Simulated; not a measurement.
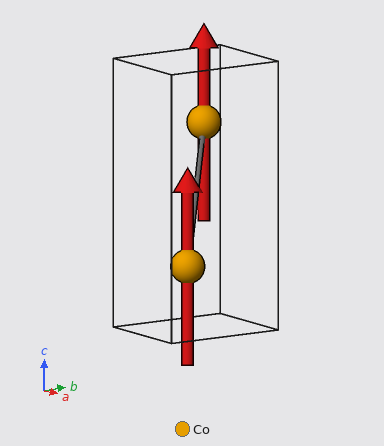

The figure gives a ball-and-stick picture of the atoms, viewed slightly off an axis. Atoms at the boundary of the simulation cell (the box) are drawn once for each face, edge or corner they touch. Arrows are the site magnetic moments above 0.25 μB; longer means larger, and red and blue are up and down (without spin-orbit coupling the axis itself is arbitrary).

This is the state reached for Co. Results below were computed with an electronic-structure code, DFT PBEsol, scalar-relativistic, plane waves, PAW; the settings were plane waves up to 420 eV, Brillouin-zone sampling on a 27×27×14 mesh, Gaussian smearing of 0.1 eV, collinear spins.

Q: Which kind of magnetic order is this?

A: Ferromagnetic (within this cell). Site moments: 2 Co +1.6 μB. The net spin moment of the whole cell is 3.2 μB.

It goes back to a structure listed in the Materials Project. Atoms and cell were optimised with DFT PBEsol, scalar-relativistic, plane waves, PAW.

Time and hardware: the PBEsol cell relaxation behind this (2 atoms in its input) took 1.8 min (wall time) on one thread (processor not recorded). The program was a development build.
